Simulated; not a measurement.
# Run report: Ti3Ga, single-point calculation

- system: Ti3Ga (P6₃/mmc, 8 atoms in the cell)
- method: DFT PBE, scalar-relativistic, plane waves, PAW, no spin polarisation

The structure derives from an entry of the Crystallography Open Database.

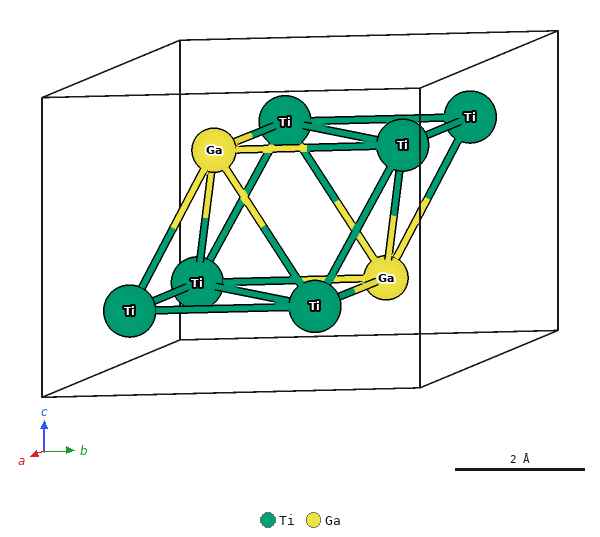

The structure (ball-and-stick view of the cell of the calculation, seen slightly off an axis). Near neighbours in the crystal (not all of them lie inside the picture): Ti has 4 Ga at 2.90 to 2.98 Å and 8 Ti at 2.92 to 3.03 Å; Ga has 12 Ti at 2.90 to 2.98 Å.

## Input
```yaml
crystal:
  lattice:
    - [5.9504379383, 0.0, 0.0]
    - [-2.9752189691, 5.1532304182, 0.0]
    - [0.0, 0.0, 4.7234576354]
  atoms:
    - { symbol: Ti, position: [0.8300126842, 0.6600253685, 0.25] }
    - { symbol: Ti, position: [0.1699873158, 0.8300126842, 0.75] }
    - { symbol: Ti, position: [0.3399746315, 0.1699873158, 0.25] }
    - { symbol: Ti, position: [0.1699873158, 0.3399746315, 0.75] }
    - { symbol: Ti, position: [0.8300126842, 0.1699873158, 0.25] }
    - { symbol: Ti, position: [0.6600253685, 0.8300126842, 0.75] }
    - { symbol: Ga, position: [0.3333333333, 0.6666666667, 0.25] }
    - { symbol: Ga, position: [0.6666666667, 0.3333333333, 0.75] }
basis:
  ecutwfc: 520.0
kpoints:
  mp_grid: { grid: [9, 9, 10] }
hamiltonian:
  xc: pbe
scf:
  occupations: { method: gaussian, width: 0.15 }
output:
  forces: true
  stress: true
  eigenvalues: true
  write_density: true
  write_potential: true
  elf: true
  volumetric_format: npy
```

Run on 4 threads of Arm Neoverse N1, 16 GiB of memory available, shared host.

Launched with:
```bash
dft run input.yaml --threads 4 --pin off --max-ram 8192MiB --backend cpu --events-out ev --progress --plain --runs-dir out
```

## The program's output
```
Engine: dft, aarch64-unknown-linux-gnu
Pseudopotentials: kind: paw
Pseudopotential: Ti, paw, valence charge 12, recommended cutoff 420 eV (normal), Ti.paw
Pseudopotential: Ga, paw, valence charge 13, recommended cutoff 420 eV (normal), Ga.paw
Functional definition: PBE
  parameter kappa = 0.804
  parameter beta = 0.06672455060314922
  exchange = pbe_x(kappa = kappa, mu = beta*pi^2/3)
  correlation = pbe_c(beta = beta)
Crystal: 8 atoms, lattice volume = 144.840 Å³
Basis set: ecut = 520 eV, 3833 PW (Γ), exchange–correlation on 90×90×72 points (8 copies of the dense FFT grid, shifted against one another)
Bands: 59, of which v1, the nominal top of the filled ones, is band 49 counted from 1 (48 counted from 0)
Symmetry: 24 space group operations
Space group: P63/mmc (ITA 194), of the structure as read, at distance tolerance 5.3e-5 Å
k-points: 72 of 810
Non-local potential: Ti, projectors of the file, l = 0: 3, l = 1: 2, l = 2: 3, l = 3: 1
Non-local potential: Ga, projectors of the file, l = 0: 2, l = 1: 2, l = 2: 3, l = 3: 1
PAW form: soft (Blöchl's): semilocal exchange-correlation on the pseudo side does not see the compensation charge
PAW one-centre angular grid: Ti, 590 points (default); XC on 64 Gauss nodes
PAW one-centre angular grid: Ga, 590 points (default); XC on 64 Gauss nodes
Initial density: superposition of atomic densities (neutral atoms: chi_scale 0, normalization atom), corrected by the library's trained network
Initial wavefunctions: pseudopotential atomic-orbital guess
Functional: x = pbe(κ = 0.804, μ = 0.2195149727645171), c = pbe(β = 0.06672455060314922)
SCF iter   1: F=—  HF=-22566.181135 eV  |F-HF|=—  |Δ(HF+E_count)|=         —  Δρ=4.51e-3  dr2=1.91e-2  ethr=1.77e-3  ⟨swp⟩=6.4  Hψ=16628  notcnv=0
preconditioner: auto → Kerker (q_TF=auto, 2.556 Å⁻¹)  [metal: Δε(μ)=0.006 eV  Ē_g=7.855 eV  σ=0.150 eV  W_gap=0.02  n_scr=44 (ndim 8)  ℏωp=21.8 eV  f_vac=0.000  D(μ)=6.22/eV (n_scr^D=58)]
SCF iter   2: F=—  HF=-22566.180668 eV  |F-HF|=—  |Δ(HF+E_count)|=   4.66e-4  Δρ=2.67e-3  dr2=8.76e-3  ethr=1.94e-5  ⟨swp⟩=2.0  Hψ=5348  notcnv=0  defer=2
SCF iter   3: F=—  HF=-22566.180197 eV  |F-HF|=—  |Δ(HF+E_count)|=   4.71e-4  Δρ=7.78e-4  dr2=1.19e-3  ethr=8.94e-6  ⟨swp⟩=2.0  Hψ=5091  notcnv=0  defer=2
SCF iter   4: F=—  HF=-22566.179956 eV  |F-HF|=—  |Δ(HF+E_count)|=   2.42e-4  Δρ=2.22e-4  dr2=1.21e-4  ethr=1.21e-6  ⟨swp⟩=2.0  Hψ=5978  notcnv=0  defer=2
SCF iter   5: F=—  HF=-22566.179936 eV  |F-HF|=—  |Δ(HF+E_count)|=   2.02e-5  Δρ=1.39e-4  dr2=2.41e-5  ethr=1.24e-7  ⟨swp⟩=2.0  Hψ=5967  notcnv=0  defer=2
SCF iter   6: F=—  HF=-22566.179736 eV  |F-HF|=—  |Δ(HF+E_count)|=   2.00e-4  Δρ=5.14e-5  dr2=4.75e-6  ethr=2.46e-8  ⟨swp⟩=2.0  Hψ=5664  notcnv=0  defer=2
SCF iter   7: F=—  HF=-22566.179735 eV  |F-HF|=—  |Δ(HF+E_count)|=   1.12e-6  Δρ=1.51e-5  dr2=5.22e-7  ethr=4.84e-9  ⟨swp⟩=2.0  Hψ=5972  notcnv=0  defer=2
SCF iter   8: F=-22566.179735 eV  HF=-22566.179735 eV  |F-HF|=4.88e-9  |Δ(HF+E_count)|=   1.08e-7  Δρ=2.44e-6  dr2=9.58e-9  ethr=1.02e-10  ⟨swp⟩=13.5  Hψ=26444  notcnv=0
SCF 1 converged in 8 iterations: F = -22566.179735 eV  dr2 = 9.58e-9
  greatest PAW one-centre occupation: 0.999 electrons in one spin orbital (limit 2), on the Ti atom at site 5 (counted from 0), in its partial waves of l = 0
SCF converged after 8 iterations
Free energy (F): -22566.179735 eV
Harris-Foulkes:  -22566.179735 eV  (|F-HF|=4.88e-9)
Internal energy: -22566.109122 eV  (E = F + TS)
E sigma→0 (E₀):  -22566.144428 eV
Entropy (-TS):   -0.070613 eV (-8.827 meV/atom)
Fermi energy:    11.905826 eV
--- Per-component energies (eV) ---
  E_band       = -1047.273429
  E_kinetic    = 1853.779445
  E_local      = -8553.244027  (includes V_loc(G=0)·N_el)
  E_nonlocal   = 897.370372
  E_hartree    = 3721.001344
  E_xc         = -719.427998
  E_vxc        = -842.900513  (∫ρ·V_xc dr)
  E_paw        = -10261.102224  (= ΣΔE_a)
  E_vpaw       = -1844.275902  (= ΣTr[D̂ρ^β])
  E_aug_tail   = 0.000329  (compensation charges beyond the density's cutoff)
  E_ewald      = -9504.486363
  E_smearing   = -0.070613  (= −TS)
  E_closure    = 0.000000  (closes the sum)
  Σ components = -22566.179735   (vs F -22566.179735, Δ=0.00e0)
--- Forces (eV/Å), atoms counted from 1 ---
  atom   1  Ti     0.00000000     0.01562202    -0.00000000
  atom   2  Ti    -0.01352906     0.00781101    -0.00000000
  atom   3  Ti    -0.01352906    -0.00781101     0.00000000
  atom   4  Ti    -0.00000000    -0.01562202     0.00000000
  atom   5  Ti     0.01352906    -0.00781101     0.00000000
  atom   6  Ti     0.01352906     0.00781101    -0.00000000
  atom   7  Ga    -0.00000000     0.00000000     0.00000000
  atom   8  Ga     0.00000000    -0.00000000    -0.00000000
  max |Σ_I F_I| component: 1.16e-17 eV/Å
--- Stress (GPa, compression-positive) ---
      -10.394698      -0.000000       0.000000
        0.000000     -10.394698      -0.000000
        0.000000      -0.000000      -7.950481
  P = ⅓ Tr σ = -9.5800 GPa (-95.800 kbar)
--- Band table (eV; the first three rows and the last of 72) ---
  k-point 0: bands = ["-44.9149", "-44.8496", "-44.8496", "-44.8440", "-44.8154", "-44.8154", "-21.3558", "-21.3152", "-21.2529", "-21.2529", "-21.2151", "-21.2097", "-21.2097", "-21.2069", "-21.2069", "-21.1241", "-21.0275", "-21.0275", "-20.9816", "-20.9737", "-20.9018", "-20.9018", "-20.8957", "-20.8957", "-2.1537", "-2.1511", "-2.1511", "-2.1495", "-2.1495", "-2.1452", "-2.1452", "-2.1452", "-2.1302", "-2.1302", "3.8893", "6.1231", "9.7012", "9.7229", "9.8053", "9.8053", "9.8327", "9.8327", "10.2912", "10.8908", "10.8908", "11.2648", "11.2648", "11.3765", "11.5840", "11.7406", "12.4601", "12.5158", "12.5158", "12.7392", "12.7392", "13.7554", "13.7554", "13.9126", "13.9225"]
  k-point 1: bands = ["-44.9132", "-44.8488", "-44.8488", "-44.8458", "-44.8162", "-44.8162", "-21.3515", "-21.3146", "-21.2745", "-21.2745", "-21.2165", "-21.2165", "-21.2127", "-21.1822", "-21.1822", "-21.1207", "-21.0232", "-21.0232", "-20.9852", "-20.9814", "-20.9019", "-20.9019", "-20.8961", "-20.8961", "-2.1532", "-2.1517", "-2.1517", "-2.1512", "-2.1512", "-2.1451", "-2.1430", "-2.1430", "-2.1306", "-2.1306", "3.9549", "6.0982", "9.5870", "9.7135", "9.8500", "9.8500", "9.8699", "9.8699", "10.1708", "10.9236", "10.9236", "11.2239", "11.2239", "11.4318", "11.6123", "11.8394", "12.5095", "12.5520", "12.5520", "12.6925", "12.6925", "13.7648", "13.7648", "13.8491", "13.8626"]
  k-point 2: bands = ["-44.9082", "-44.8508", "-44.8464", "-44.8464", "-44.8186", "-44.8186", "-21.3405", "-21.3131", "-21.3008", "-21.3008", "-21.2402", "-21.2402", "-21.2044", "-21.1388", "-21.1388", "-21.1107", "-21.0147", "-21.0147", "-21.0037", "-20.9954", "-20.9022", "-20.9022", "-20.8973", "-20.8973", "-2.1545", "-2.1545", "-2.1517", "-2.1515", "-2.1515", "-2.1447", "-2.1399", "-2.1399", "-2.1316", "-2.1316", "4.1466", "6.0166", "9.2896", "9.4934", "9.9039", "9.9039", "10.0519", "10.0519", "10.1856", "11.0168", "11.0168", "11.1147", "11.1147", "11.5096", "11.6682", "12.0808", "12.5720", "12.5720", "12.6262", "12.6262", "12.6558", "13.6762", "13.7312", "13.7312", "13.7591"]
  k-point 71: bands = ["-44.8617", "-44.8617", "-44.8504", "-44.8504", "-44.8325", "-44.8325", "-21.3029", "-21.3029", "-21.2605", "-21.2605", "-21.2093", "-21.2093", "-21.1409", "-21.1409", "-21.1093", "-21.1093", "-21.0560", "-21.0560", "-20.9943", "-20.9943", "-20.9932", "-20.9932", "-20.9195", "-20.9195", "-2.1475", "-2.1475", "-2.1440", "-2.1440", "-2.1420", "-2.1420", "-2.1407", "-2.1407", "-2.1364", "-2.1364", "5.8008", "5.8008", "8.2620", "8.2620", "9.0702", "9.0702", "10.5015", "10.5015", "10.8000", "10.8000", "11.5206", "11.5206", "11.6092", "11.6092", "11.8406", "11.8406", "12.5187", "12.5187", "12.7158", "12.7158", "12.7965", "12.7965", "13.4030", "13.4030", "13.4274"]
```

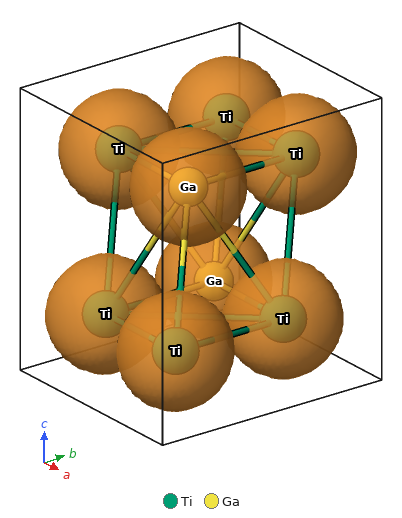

Isosurface of the valence charge density (pseudo) at 0.4 e/Å³ (orange), seen slightly off an axis. Sticks mark near contacts. The outline is the cell set on symmetry axes. At this value the density breaks into separate islands; it holds about 75 % of the electrons treated as valence (semicore included). It is pinched off along the Ti–Ga (2.90 Å), Ti–Ti (2.92 Å), Ti–Ga (2.98 Å) and Ti–Ti (3.03 Å) contacts. On the grid the lowest density along these lines, outside the cores, is 0.19 e/Å³ (Ti–Ga, 2.90 Å), 0.19 e/Å³ (Ti–Ti, 2.92 Å), 0.16 e/Å³ (Ti–Ga, 2.98 Å) and 0.17 e/Å³ (Ti–Ti, 3.03 Å). The fields are those of the smooth PAW valence density.

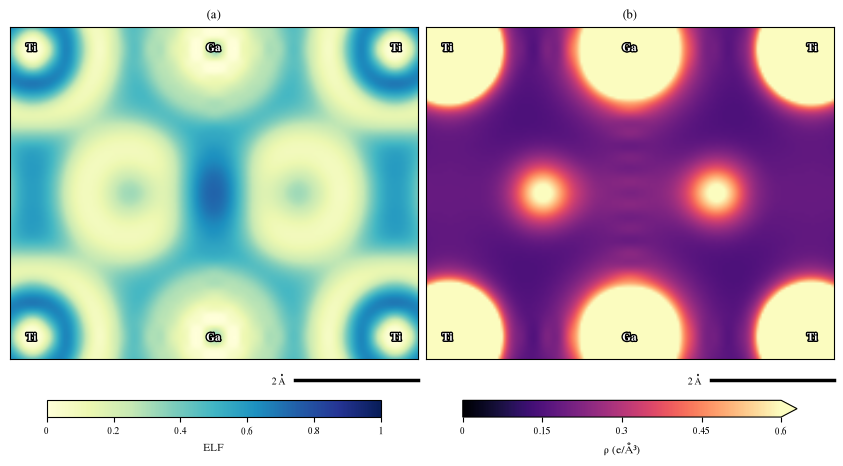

(a) electron localisation function; (b) valence charge density (pseudo) on the (100) plane of the conventional cell. The section cuts through Ti and Ga sites. Ti–Ga (2.98 Å): the density is about 0.18 e/Å³ at the midpoint; the ELF is about 0.35 at the midpoint, which marks metallic bonding. Away from the nuclei the density in this plane falls to 0.15 e/Å³ at its lowest. The strong features right at Ti lie inside the PAW spheres (semicore, d or f shells) and say nothing about bonding.

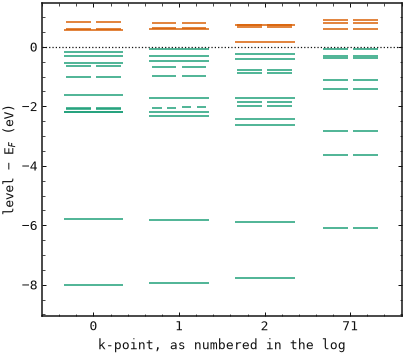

Kohn–Sham levels near the Fermi level (dotted) at the few k-points that the log prints; levels within 0.02 eV of each other stand side by side. The system is metallic on the full mesh.

## Key numbers

```json
{"quantity": "outcome", "value": "converged"}
{"quantity": "space group (tolerance 0.01 Å)", "value": "P6₃/mmc (194)"}
{"quantity": "electrons treated", "value": "98"}
{"quantity": "free energy", "value": "−22566.1797 eV"}
{"quantity": "Fermi energy", "value": "11.906 eV"}
{"quantity": "gap on the k-point mesh", "value": "none (metallic)"}
{"quantity": "pressure", "value": "−9.58 GPa"}
{"quantity": "largest force (length of the vector)", "value": "0.016 eV/Å"}
{"quantity": "wall time", "value": "29 s (CPU time 1.9 min)"}
{"quantity": "peak memory", "value": "0.98 GiB"}
```

The cell is under a tension of 9.6 GPa at this level, so it is not at its equilibrium volume.
